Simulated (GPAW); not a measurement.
## Al2Au: plasmons and their dispersion

Wanted: the plasmon energy of Al2Au and how it moves with q.

Method: DFT, PBE, plane-wave PAW (GPAW data sets), scalar-relativistic, RPA, finite momentum transfer, in GPAW 26.7.0.

### 1. The starting structure

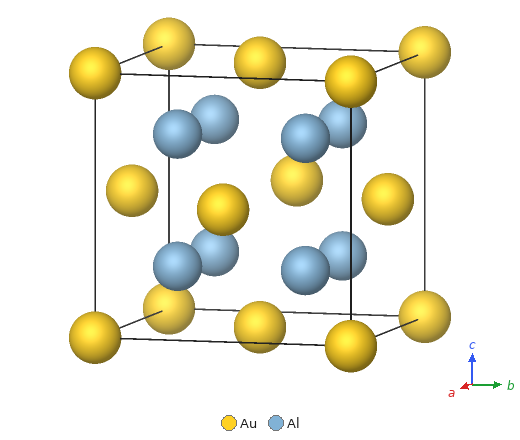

The starting structure, seen slightly off an axis (gold yellow, aluminium light blue). This picture shows the conventional cell, with its axes. Some periodic images of atoms are drawn too.

### 2. Ground state

First the ground state: is it a metal or has it a gap?

This step: DFT, PBE, plane-wave PAW (GPAW data sets), scalar-relativistic, ground state (GPAW 26.7.0).

gs.py reads:

```python
from ase import Atoms
from ase.dft.bandgap import bandgap
from gpaw import GPAW, PW, FermiDirac

atoms = Atoms(['Au', 'Al', 'Al'],
              cell=[[0.000000000000, 3.000000000000, 3.000000000000],
                    [3.000000000000, 0.000000000000, 3.000000000000],
                    [3.000000000000, 3.000000000000, 0.000000000000]],
              scaled_positions=[[0.000000000000, 0.000000000000, 0.000000000000],
                                [0.750000000000, 0.750000000000, 0.750000000000],
                                [0.250000000000, 0.250000000000, 0.250000000000]],
              pbc=[True, True, True])
atoms.calc = GPAW(mode=PW(500), xc='PBE', kpts={'size': (7, 7, 7), 'gamma': True},
                  occupations=FermiDirac(0.05), maxiter=150, txt='gs.txt')
print('energy (eV)', atoms.get_potential_energy())
print('Fermi level (eV)', atoms.calc.get_fermi_level())
print('valence electrons', atoms.calc.get_number_of_electrons())
print('gap (eV)', bandgap(atoms.calc, output=None)[0])
print('direct gap (eV)', bandgap(atoms.calc, direct=True, output=None)[0])
atoms.calc.write('gs.gpw')
```

The run is started by

```sh
$ OMP_NUM_THREADS=1 python gs.py
```

Numbers of over 12 decimals in the logs are rounded to 6 here.

Log:

```text
__  _  _
 | _ |_)|_||  |
 |__||  | ||/\| - 26.7.0

Versions:
  Python: 3.12.14
  ASE:    3.29.0
  Numpy:  2.5.5
  Scipy:  1.18.1
  Libxc:  7.0.0

Input parameters:
  mode=PW(ecut=500.0),
  kpts=MonkhorstPack(size=(7, 7, 7), gamma=True),
  maxiter=150,
  occupations=Occupations(name='fermi-dirac', width=0.05, fixmagmom=False),
  xc=XC(name='PBE')

Diagonalizing LCAO Hamiltonian
Converting LCAO to pw mode

[...]
| band index |      eig [eV] | occ [0-2] |
|          0 |        -3.097 |     2.000 |
|          1 |         0.848 |     2.000 |
|          2 |         0.848 |     2.000 |
[...]
|         13 |        13.277 |     0.000 |
|         14 |        13.277 |     0.000 |

No gap
No difference between direct/indirect transitions

--- standard output ---
energy (eV) -11.907823
Fermi level (eV) 7.443664
valence electrons 17.0
gap (eV) 0.0
direct gap (eV) 0.0
[key lines of the parts left out:]
Converged in 9 steps
Free energy:     -11.911905
dipole moment: (-21.268021, -21.268021, -21.268021)  # |e|*Ang
```

Elapsed: 11 s, on 1 thread of Arm Neoverse V1, shared host; peak memory 0.16 GiB.

Numbers from this step:

| Item | Value |
| --- | --- |
| energy | -11.91 eV |
| Fermi energy | 7.444 eV |
| electrons | 17 |

There are states at the Fermi level within the smearing, so the occupations stay smeared.

### 3. Bands for the response

The response needs many more empty bands than the density does.

This step: DFT, PBE, plane-wave PAW (GPAW data sets), scalar-relativistic, bands at fixed density (GPAW 26.7.0).

nscf.py reads:

```python
from ase.dft.bandgap import bandgap
from gpaw import GPAW, FermiDirac

calc = GPAW('gs.gpw').fixed_density(kpts={'size': (16, 16, 16), 'gamma': True}, nbands=43, convergence={'bands': 37},
                                    occupations=FermiDirac(0.05), txt='nscf.txt')
print('gap (eV)', bandgap(calc, output=None)[0])
print('direct gap (eV)', bandgap(calc, direct=True, output=None)[0])
print('top band over the Fermi level (eV)', min(calc.get_eigenvalues(kpt=k)[36] for k in range(len(calc.get_ibz_k_points()))) - calc.get_fermi_level())
calc.write('full.gpw', mode='all')
```

The run is started by

```sh
$ OMP_NUM_THREADS=1 python nscf.py
```

Log:

```text
Diagonalizing LCAO Hamiltonian
Converting LCAO to pw mode
convergence criteria:
- Maximum integral of absolute [eigenst]ate change: 4e-08 eV^2 / valence electron
maximum number of iterations: 150

SCF iterations
|iter     |      energy | eigst |  dens |
|iter:   1||             | +3.51 |       |
|iter:   2||             | +2.06 |       |
|iter:   3||             | +1.18 |       |
[...]
|iter:  14||             | -6.50 |       |
|iter:  15||             | -6.99 |       |
|iter:  16||             | -7.44c|       |
SCF steps: 16
  __  _  _
 | _ |_)|_||  |
 |__||  | ||/\| - 26.7.0

Versions:
  Python: 3.12.14
  ASE:    3.29.0
  Numpy:  2.5.5
  Scipy:  1.18.1
  Libxc:  7.0.0

Input parameters:
  mode=PW(ecut=500.0),
  convergence={'bands': 37},
  gpts=array([24, 24, 24]),
  kpts=MonkhorstPack(size=(16, 16, 16), gamma=True),
  maxiter=150,
  nbands=43,
  occupations=Occupations(name='fermi-dirac', width=0.05, fixmagmom=False),
  parallel={},
  xc=XC(name='PBE')

--- standard output ---
gap (eV) 0.0
direct gap (eV) 0.0
top band over the Fermi level (eV) 28.311752
```

Wall time 4.7 min (1 thread); peak memory 0.34 GiB.

### 4. Loss at finite momentum

At finite momentum transfer the loss function −Im 1/ε shows plasmons and single-particle transitions.

This step: DFT, PBE, plane-wave PAW (GPAW data sets), scalar-relativistic, RPA, finite momentum transfer (GPAW 26.7.0).

eels.py reads:

```python
import numpy as np
from gpaw.response.df import DielectricFunction

df = DielectricFunction('full.gpw', frequencies={'type': 'nonlinear', 'domega0': 0.03, 'omega2': 8},
                        ecut=50,
                        eta=0.1,
                        nbands=37,
                        txt='df.txt')
for i, q_c in enumerate([[0.0625000000, 0.0000000000, 0.0000000000], [0.1875000000, 0.0000000000, 0.0000000000], [0.3125000000, 0.0000000000, 0.0000000000], [0.5000000000, 0.0000000000, 0.0000000000], [0.7500000000, 0.0000000000, 0.0000000000], [1.0000000000, 0.0000000000, 0.0000000000]]):
    df.get_eels_spectrum(xc='RPA', q_c=np.array(q_c), filename=f'eels_{i}.csv')
```

The run is started by

```sh
$ OMP_NUM_THREADS=1 python eels.py
```

Log:

```text
Using integrator: PointIntegrator
NonLinearFrequencyDescriptor(from 0.000 to 43.551 eV, 447 points)
Nonperiodic BCs:  [False False False]
Using integrator: PointIntegrator
NonLinearFrequencyDescriptor(from 0.000 to 43.551 eV, 447 points)
Nonperiodic BCs:  [False False False]
Using integrator: PointIntegrator

Calculating chi0 body with:
    Ground state adapter containing:
    Number of spins: 1
    Number of kpoints: 4096
    Number of irreducible kpoints: 145
    Number of completely occupied states: 6
    Number of partially occupied states: 9

    Linear response parametrization:
    q_c: [0.0625, 0.0, 0.0]
    Number of frequency points: 447
    Planewave cutoff: 50.0
    Number of bands: 37
    Number of planewaves: 55
    Broadening (eta): 0.1

Integrating chi0 body.

Symmetries of q_c:
    Direct symmetries (Uq -> q): 6
    Indirect symmetries (TUq -> q): 0
In total 6 allowed symmetries.

816 groups of equivalent kpoints. 80.078125% reduction.

Integral kind: spectral function
```

Run time: 5.6 min. Hardware: 1 thread; peak memory 0.32 GiB.

Read-outs, printed or worked out from the files:

- centre of weight of the strongest loss peak in the window: 17.44 eV

The loss function −Im 1/ε(q,E) has structure finer than the step of the table below, so its rows give means over 2.5 eV, whole bins alone (the curve runs from 0 to 28.2 eV). Peaks (eV: height): q = 0.11 Å⁻¹ 16.75: 2.10; q = 0.34 Å⁻¹ 17.17: 2.18; q = 0.57 Å⁻¹ 17.17: 2.03; q = 0.91 Å⁻¹ 17.61: 1.46; q = 1.36 Å⁻¹ 24.19: 0.988.

The momentum lies along (-0.58, 0.58, 0.58); shown as far as the bands summed reach, 28 eV. Loss function −Im 1/ε(q,E) against energy loss; means over each step:

| energy loss (eV) | q = 0.11 Å⁻¹ | q = 0.34 Å⁻¹ | q = 0.57 Å⁻¹ | q = 0.91 Å⁻¹ | q = 1.36 Å⁻¹ |
| --- | --- | --- | --- | --- | --- |
| 2.5 | 0.0615 | 0.0566 | 0.0680 | 0.0716 | 0.0468 |
| 5.0 | 0.106 | 0.0843 | 0.0738 | 0.0609 | 0.0600 |
| 7.5 | 0.307 | 0.255 | 0.176 | 0.158 | 0.143 |
| 10.0 | 0.474 | 0.423 | 0.319 | 0.216 | 0.233 |
| 12.5 | 0.744 | 0.697 | 0.608 | 0.423 | 0.333 |
| 15.0 | 1.43 | 1.34 | 1.19 | 0.870 | 0.504 |
| 17.5 | 1.85 | 1.90 | 1.82 | 1.38 | 0.700 |
| 20.0 | 1.39 | 1.31 | 1.27 | 1.20 | 0.816 |
| 22.5 | 0.916 | 0.914 | 0.884 | 0.929 | 0.836 |
| 25.0 | 0.742 | 0.759 | 0.807 | 0.873 | 0.908 |

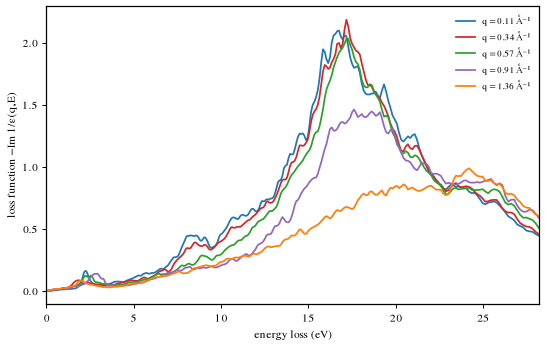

Loss function −Im 1/ε(q,E), plotted against energy loss.

### 5. What came out

| Item | Value |
| --- | --- |
| centre of weight of the strongest loss peak in the window (loss at finite momentum, q = 0.11 per Å) | 17.4 eV |

What this shows: At q = 0.11 Å⁻¹ the loss function has distinct maxima near 8.3 eV, 15.9 eV, 16.7 eV and 19.3 eV. Loss at finite momentum: the centre of weight of the main loss peak, taken over the points above half height, moves from 17.4 eV at q = 0.11 Å⁻¹ to 17.6 eV at 0.57 Å⁻¹. Heights and fine structure depend on the k-mesh and the broadening typed. Spin-orbit coupling is left out although heavy atoms are present. The window ends at 28 eV, and stronger loss can lie above it. 

[Machine, clock and banner lines and Python warnings are left out of the logs.]

[Logs are printed without paths, hosts, clocks, repeated set-up lines and the standing remarks that a program may print on its own settings, such as how far it seeks lower states.]

[Hosts, paths, dates, database ids (printed as entryN), source tags and the programs' standing remarks are cut or masked in the printed files.]
